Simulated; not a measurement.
# Sr_Sc in Sc2Si2O7 (C2/m), charge 0, part 2 of 2

Wanted: the geometry of Sr_Sc at charge 0 in Sc2Si2O7 (C2/m), and the states that it brings. We take a cell of 88 host atoms with 1 Sc taken out and 1 Sr put in.

Plane-wave PAW DFT, PBEsol; relaxation and single points of a defect supercell.

So far: Set-up; Geometry, PBEsol.

### 2. Geometry, PBEsol (continued)

Level of this step: plane-wave PAW DFT, PBEsol; relaxation of all atoms of a defect supercell.

Step by step:

```
step  energy less that of the first step (eV)  largest force component (eV/Å)
   1                                   0.0000                          7.4181
   2                                  -7.0989                          4.3472
   3                                 -10.4027                          0.8849
   4                                 -10.7492                          0.3665
   5                                 -10.8663                          0.7514
   6                                 -10.9061                          0.2273
   7                                 -10.9178                          0.0861
   8                                 -10.9200                          0.0235
   9                                 -10.9203                          0.0127
```

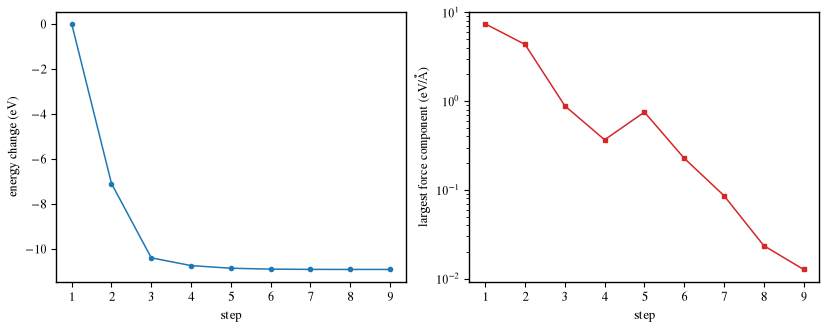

Energy and largest force along the relaxation.

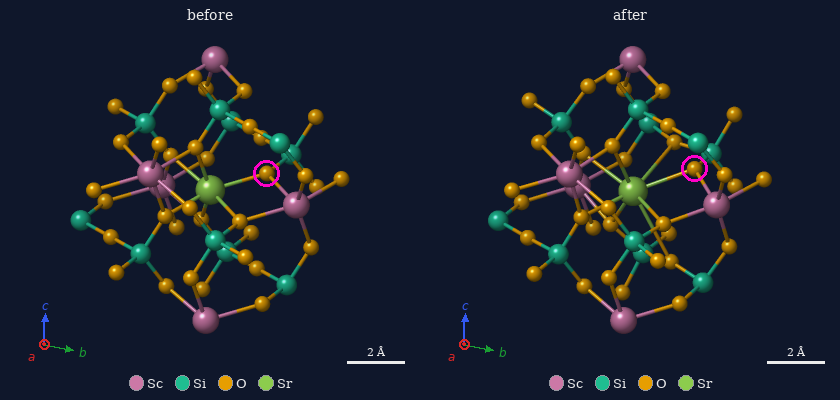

Before and after: the atoms that start within 5 Å of the centre. O83, which moves most, is ringed if it is among them.

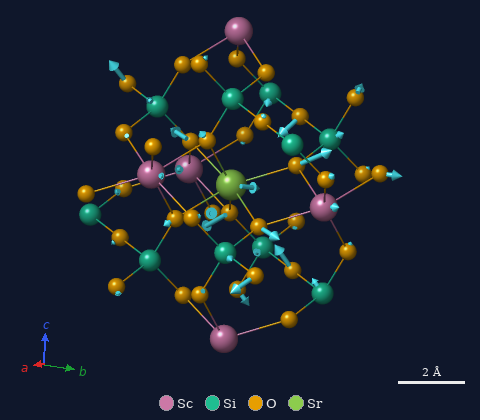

Displacements in the relaxation from the typed sites near the centre, exaggerated, the mean shift taken out; the longest in the cell stands for 0.45 Å.

The atoms that moved most (Å, from the sites as typed, ahead of the random displacement, the mean shift of all atoms taken out):

```
atom      dx      dy      dz  length
 O83   0.388   0.041   0.215   0.446
  O5  -0.386   0.039  -0.215   0.443
 O86   0.031  -0.227  -0.195   0.300
 O31   0.010  -0.244  -0.174   0.300
 O75  -0.031  -0.226   0.195   0.299
 O64  -0.010  -0.243   0.174   0.299
 O52   0.291   0.003  -0.058   0.297
 O62  -0.291   0.003   0.058   0.297
```

The largest force component ends at 0.0127 eV/Å, within the tolerance of 0.02 eV/Å. The energy fell by 10.92 eV, counted from the randomly displaced start.

Neighbours of Sr56 at the end:

```
atom  distance (Å)
  O5         2.325
 O83         2.326
 O65         2.395
 O55         2.395
 O52         2.501
 O62         2.501
 O86         3.030
 O75         3.032
```

### 3. Single point

Defect states can disperse in a cell of this size, so the energy is taken again at a 2×2×2 shifted mesh, on the relaxed structure. This run also reports how far each state near the gap is spread, and the spin density at the nuclei.

The sampling is now a 2×2×2 shifted mesh.

q0_M1.point/input.yaml reads:

```yaml
crystal:
  checkpoint: "../q0_M1.relax.run"
  host: checkpoint
basis:
  ecutwfc: 420
  xc_grid: 2
hamiltonian:
  xc: pbesol
kpoints:
  mp_grid: { grid: [2, 2, 2], shift: [0.5, 0.5, 0.5] }
magnetization:
  spin_polarized: true
  initial_magnetization: 1
  spin_locking: { lock_magnetization: hard }
scf:
  occupations: { method: fermi_dirac, width: 0.01 }
  max_iter: 60
output:
  forces: true
  eigenvalues: true
  charged_corrections:
    epsilon: [[3.73, 0.0, 0.05], [0.0, 3.63, 0.0], [0.05, 0.0, 3.43]]
    static_epsilon: [[12.14, 0.0, -0.56], [0.0, 10.01, 0.0], [-0.56, 0.0, 9.26]]
    defect_position: [0.654838, 0.345162, 0.5]
  eigenstates: { localisation: true }
  populations: true
  efg: {}
  band_densities: [{ bands: [v1, v1] }, { bands: [c1, c1] }]
  write_density: true
  write_potential: true
  volumetric_format: npy
  elf: true
checkpoint:
  read: "../q0_M1.relax.run"
  write: "../q0_M1.point.run"
  compress: false
  write_wavefunctions: false
  write_every: 100000
```

On the command line:

```console
> dft run input.yaml --threads 4 --pin off --max-ram 6594MiB --backend cpu --events-out ev --progress --plain --runs-dir out
```

Numbers of over 12 decimals in the logs are rounded to 6 here.

What it wrote:

```text
[...]
crystal.checkpoint: the structure is that of <dir>, a `relax` run, at its step 9: its result, under pbesol at a charge of 0 e; 88 atoms read, 0 with a starting moment; crystal.structure_sha256 for this input is
Sr: output.efg is read without spin–orbit coupling, which moves field gradients at and beside such atoms by some per cent and up to a factor of two; PAW files take it under magnetization.noncollinear and magnetization.spin_orbit
[...]
Crystal: 88 atoms, lattice volume = 1007.894 Å³
Basis set: ecut = 420 eV, 19713 PW (Γ), exchange–correlation on 144×144×128 points (8 copies of the dense FFT grid, shifted against one another)
Bands: 376, of which v1, the nominal top of the filled ones, is band 288 counted from 1 (287 counted from 0)
Symmetry: 1 space group operations
[...]
k-points: 4 of 8 (time reversal used)
[...]
Stability of the state it starts from, as read at its close in the collinear treatment: not read negative (Ritz values of 1 − χ₀K, real part plus size of imaginary part, from 1.0 to 1.1, by its mixing steps under no symmetry); [...]
Starting moments: Σ|m| = 1 μB on 88 of 88 sites; this step starts from the density that it was given
[...]
iter 1 solved again at ethr=9.36e-6 eV; its pass at ethr=3.10e-3 eV (dr2=5.38e-2 eV) is discarded
SCF iter   1: F=—  HF=-76651.734357 eV  |F-HF|=—  |Δ(HF+E_count)|=         —  Δρ=2.06e-3 (↑1.05e-4 ↓2.06e-3)  dr2=4.15e-2  dr2_m=9.84e-3  M=1.000 μB ∫|m|=1.119 μB  β_m=0.30  ethr=9.36e-6  ⟨swp⟩=6.0  Hψ=18593  notcnv=0
[...]
spin=Collinear: Kerker preconditioning applied to the charge; magnetization (m = ρ↑ − ρ↓) channel mixes plain (no charge-response kernel on spin).
SCF iter   2: F=—  HF=-76651.733199 eV  |F-HF|=—  |Δ(HF+E_count)|=   1.16e-3  Δρ=1.27e-3 (↑2.42e-4 ↓1.27e-3)  dr2=1.34e-2  dr2_m=3.56e-3  M=1.000 μB ∫|m|=1.114 μB  β_m=0.31  ethr=7.21e-6  ⟨swp⟩=1.9  Hψ=3386  notcnv=0
[...]
SCF iter  20: F=-76651.733850 eV  HF=-76651.733850 eV  |F-HF|=4.39e-9  |Δ(HF+E_count)|=   2.68e-9  Δρ=4.54e-7 (↑1.66e-7 ↓4.54e-7)  dr2=5.97e-9  dr2_m=4.17e-10  M=1.000 μB ∫|m|=1.109 μB  ethr=6.79e-12  ⟨swp⟩=7.0  Hψ=14509  notcnv=0
SCF 1 converged in 20 iterations: F = -76651.733850 eV  dr2 = 5.97e-9
[...]
SCF converged after 20 iterations
[...]
Magnetization: 1.0000 μB (288.0000 up, 287.0000 down)
Absolute magnetization: 1.1087 μB (∫|ρ↑−ρ↓|, with the PAW one-centre terms)
[...]
Per-site moments (μB) at R_I (Å): [(-0.000338278, 0.840554), (-0.000319691, 0.852584), (-0.000508911, 0.665971), [... 85 left out ...]
Free energy (F): -76651.733850 eV
[...]
Internal energy: -76651.726819 eV  (E = F + TS)
E sigma→0 (E₀):  -76651.730335 eV
Entropy (-TS):   -0.007031 eV (-0.080 meV/atom)
Fermi energy:    6.266267 (↑ 8.484176, ↓ 6.266266) eV
[...]
--- Forces (eV/Å), atoms counted from 1 ---
  atom   1  Sc     0.06247914    -0.02300094    -0.00109776
  atom   2  Sc     0.00795752    -0.01933280     0.01411989
  [... 2 atoms left out ...]
  atom   5  O     -0.02334479    -0.00987255     0.03617244
  [... 46 atoms left out ...]
  atom  52  O      0.01090487     0.01059881    -0.00952022
  [... 2 atoms left out ...]
  atom  55  O      0.08653534     0.01155384     0.02450602
  atom  56  Sr    -0.00180575    -0.06752748     0.00068714
  atom  57  Sc    -0.00214301    -0.01996175     0.00130394
  [... 4 atoms left out ...]
  atom  62  O     -0.00980927     0.01018854     0.00801558
  [... 2 atoms left out ...]
  atom  65  O     -0.08642504     0.01248225    -0.02582144
  [... 9 atoms left out ...]
  atom  75  O     -0.02512645    -0.00344095     0.00067345
  [... 7 atoms left out ...]
  atom  83  O      0.02708562    -0.01231673    -0.03828968
  [... 2 atoms left out ...]
  atom  86  O      0.02277141    -0.00261814     0.00035014
  [... 2 atoms left out ...]
  max |Σ_I F_I| component: 3.45e-5 eV/Å
--- PAW observables at the nuclei: V_zz in 10²¹ V/m², potentials from the cell's mean, atoms counted from 1 ---
  [... 8 lines on atoms farther from the defect left out ...]
  atom   5  O  V_zz =    +4.242768   η = 0.5237   by run symmetry: allowed
            electrostatic potential = -622.842312 V   contact ρ = 2142.556687 e/Å³   contact ρ_s (e/Å³): all electrons +0.030131, valence +0.169445
  [... 92 lines on atoms farther from the defect left out ...]
  atom  52  O  V_zz =    +5.217722   η = 0.1728   by run symmetry: allowed
[...]
atom  55  O  V_zz =    +4.554775   η = 0.0604   by run symmetry: allowed
[...]
atom  56  Sr V_zz =    -8.364303   η = 0.6608   by run symmetry: allowed
[...]
atom  57  Sc V_zz =    +3.284756   η = 0.5570   by run symmetry: allowed
[...]
atom  62  O  V_zz =    +5.218627   η = 0.1726   by run symmetry: allowed
[...]
atom  65  O  V_zz =    +4.555371   η = 0.0578   by run symmetry: allowed
[...]
atom  75  O  V_zz =    +8.960625   η = 0.2546   by run symmetry: allowed
[...]
atom  83  O  V_zz =    +4.197637   η = 0.5806   by run symmetry: allowed
[...]
atom  86  O  V_zz =    +8.962529   η = 0.2566   by run symmetry: allowed
[...]
--- Band table (eV; the first three rows and the last of 8) ---
[...]
[... further k-points left out ...]
--- Löwdin populations: 88 sites ---
  site symbol       q [e]    m [muB]
     0     Sc      9.7115    -0.0010
     1     Sc      9.7023    -0.0009
  [... 2 atoms left out ...]
     4      O      6.8138     0.0956
  [... 46 atoms left out ...]
    51      O      6.8224     0.0065
  [... 2 atoms left out ...]
    54      O      6.8046     0.0727
    55     Sr      8.1936     0.0054
    56     Sc      9.7344    -0.0060
  [... 4 atoms left out ...]
    61      O      6.8226     0.0066
  [... 2 atoms left out ...]
    64      O      6.8046     0.0728
  [... 9 atoms left out ...]
    74      O      6.7948     0.0037
  [... 7 atoms left out ...]
    82      O      6.8120     0.1004
  [... 2 atoms left out ...]
    85      O      6.7947     0.0039
  [... 2 atoms left out ...]
  spilling = 0.008233 (of n_electrons = 575.000000)
--- Band densities, each state counted as filled ---
  window                                       electrons  max residual (eV)  cut levels
  bands: [v1, v1]                    1.000000 + 1.000000             7.0e-8           0
  bands: [c1, c1]                    1.000000 + 1.000000             3.6e-5           0
```

The job ended after 7.3 min (4 threads of Arm Neoverse V2, shared host; peak memory 4.9 GiB).

Under PBEsol at a 2×2×2 shifted mesh the largest force component on this structure is 0.09 eV/Å.

States next to the filling edge at the first k-point, on the run's own zero (eigenstates.tsv). The participation number counts the atoms that a state is spread over, of 88; bands count from 0.

```
spin  band  energy (eV)  occupation  participation  largest share on  share
down   281        5.998        1.00           30.9               O62   0.09
down   282        6.025        1.00           19.0               O33   0.11
down   283        6.068        1.00           29.3               O43   0.08
down   284        6.103        1.00           23.9               O11   0.09
down   285        6.169        1.00           12.9               O55   0.17
down   286        6.263        0.58           18.7               O65   0.11
down   287        6.279        0.22           19.7               O87   0.10
down   288       10.844        0.00           17.8              Sc23   0.12
down   289       10.937        0.00           11.2              Sc35   0.22
down   290       11.007        0.00           13.2               Sc2   0.15
down   291       11.074        0.00           16.1              Sc23   0.17
  up   282        5.984        1.00           41.8               O62   0.05
  up   283        5.996        1.00           28.7               O33   0.07
  up   284        6.011        1.00           32.9               O11   0.07
  up   285        6.054        1.00           23.5               O65   0.10
  up   286        6.112        1.00           21.7               O55   0.10
  up   287        6.155        1.00           21.7               O65   0.11
  up   288       10.844        0.00           17.8              Sc23   0.12
  up   289       10.936        0.00           11.2              Sc35   0.22
  up   290       11.006        0.00           13.2               Sc2   0.15
  up   291       11.073        0.00           16.1              Sc23   0.17
  up   292       11.161        0.00           13.2              Sc35   0.17
```

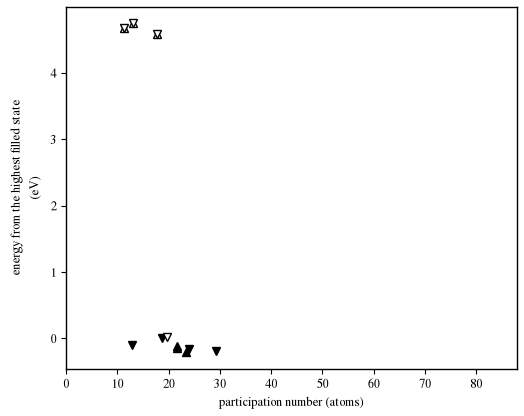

States next to the filling edge at the first k-point: energy against spread. Filled marks are occupied, open marks empty; triangles up and down are the spins.

Löwdin populations of the atoms near the centre, and their excess over far atoms of the same element, which can also hold differences between inequivalent host sites (the log counts sites from 0):

```
atom  distance from the centre (Å)  electrons  excess
Sr56                          0.26      8.194       -
 O65                          2.18      6.805   0.052
 O55                          2.19      6.805   0.052
 O52                          2.45      6.822   0.070
 O83                          2.45      6.812   0.060
  O5                          2.46      6.814   0.062
 O62                          2.47      6.823   0.070
Sc57                          3.18      9.734   0.020
```

The largest moments in the atoms' spheres: O87 0.09, O11 0.09, O83 0.07, O5 0.07, O65 0.05, O55 0.05 μB.

Isotropic hyperfine couplings from the contact spin densities (Fermi contact term with core polarisation, no dipolar part), the largest:

```
atom  isotope  distance from the centre (Å)  contact spin density (e/Å³)  A (MHz)
Si81     29Si                          5.87                      -0.0460      6.1
 Si3     29Si                          5.88                      -0.0432      5.7
 O87      17O                          4.81                       0.0586     -5.3
 O11      17O                          4.83                       0.0551     -5.0
Sc57     45Sc                          3.18                      -0.0222     -3.6
Si59     29Si                          3.38                      -0.0269      3.5
Si47     29Si                          3.39                      -0.0268      3.5
Si80     29Si                          3.45                      -0.0234      3.1
Si14     29Si                          6.22                      -0.0229      3.0
 Si4     29Si                          3.46                      -0.0224      2.9
```

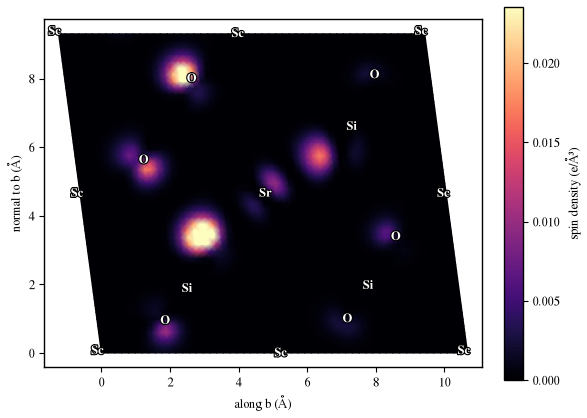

Spin density in the bc plane at fractional x = 0.655, through the centre, with atoms of Sc and Si and O and Sr within 0.45 Å of it.

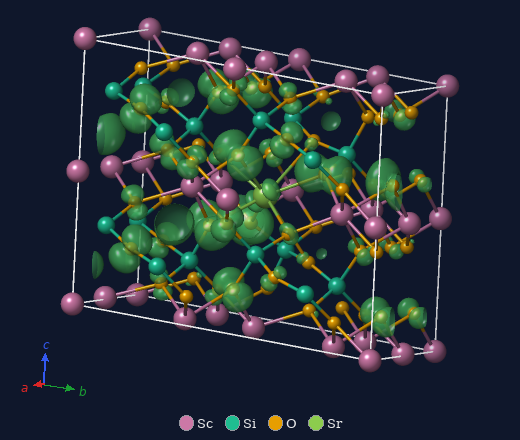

Surface of spin density = 0.0065 e/Å³, which holds about 70 % of the integral of its size. Bonds to atoms that aren't drawn are left out.

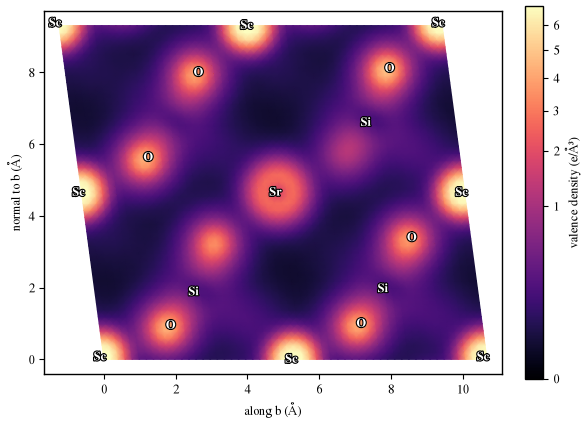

Valence density in the bc plane at fractional x = 0.655, through the centre, with atoms of Sc and Si and O and Sr within 0.45 Å of it. It is the smooth field of the valence electrons, not physical close to the nuclei. The colour scale is stretched toward low values.

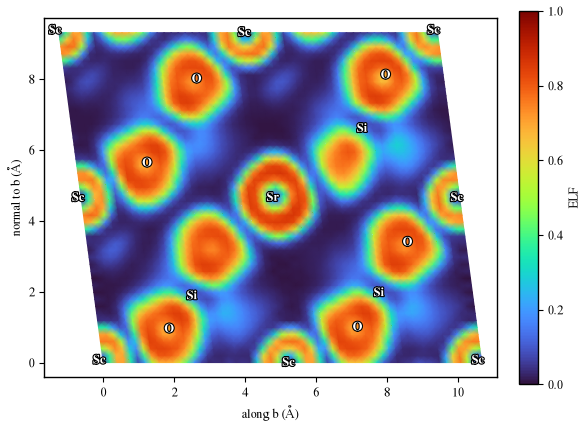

ELF in the bc plane at fractional x = 0.655, through the centre, with atoms of Sc and Si and O and Sr within 0.45 Å of it. It is the smooth field of the valence electrons, not physical close to the nuclei.

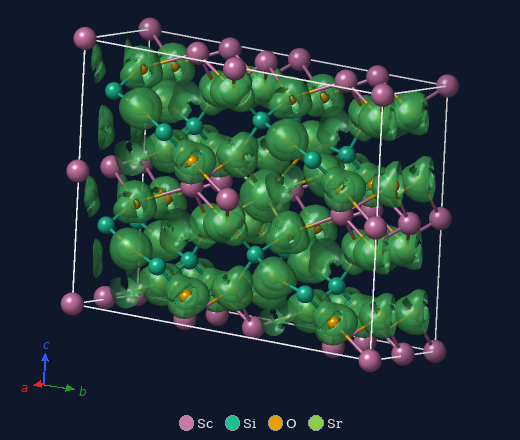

Surface of ELF = 0.8. Bonds to atoms that aren't drawn are left out.

From the caveats of place-levels on the PBEsol run of this state at a 2×2×2 shifted mesh, each cut to its opening words:

- charge 0 (1 μB): its displacements don't fall off away from the defect: farther atoms stand 0.047 Å off the host's places

### 4. Results

```yaml
charge: 0
total_moment: 1.00 μB, locked in the input
energy_gained_in_the_first_finished_relaxation_of_this_state_as_set_up: 10.92 eV, from the randomly displaced start
largest_displacement_from_the_ideal_sites: 0.45 Å
neighbours_of_sr56: O 2.33, O 2.33, O 2.39, O 2.39, O 2.50, O 2.50 Å
move_of_sr56_off_its_site: 0.27 Å
states_at_the_filling_edge: filled in part
largest_moment_in_an_atom_s_sphere: 0.09 μB on O87; 1 other comes within a tenth of that
```

At charge 0 the cell relaxes by 10.92 eV from its start (a figure that depends in part on that start) in its first finished relaxation; after the last one (PBEsol) atoms stand up to 0.45 Å from the ideal sites. place-levels (PBEsol) holds charge 0 at 1 μB, and puts (0/−1) at 0.26 eV above the valence top, with a gap of 4.43 eV. The energy fell by 10.920 eV from the randomly displaced start; against the sites as typed, O83 ends farthest off, by 0.45 Å, once the mean shift is taken out. Under PBEsol at a 2×2×2 shifted mesh, some levels at the filling edge are filled in part, under a smearing of 0.01 eV. Keep in mind: PBEsol makes the gap too small and tends to spread out bound carriers.

[Logs are printed without paths, hosts, clocks, repeated set-up lines and the standing remarks that a program may print on its own settings, such as how far it seeks lower states.]

[Hosts, paths, dates, database ids (printed as entryN), source tags and the programs' standing remarks are cut or masked in the printed files.]

[A defect's name tells the site on which it was built; relaxed atoms can leave that site.]

[For some hosts the program warned that the k-mesh of the response run may be too coarse for force constants and the static dielectric constant; such warnings are not shown here.]
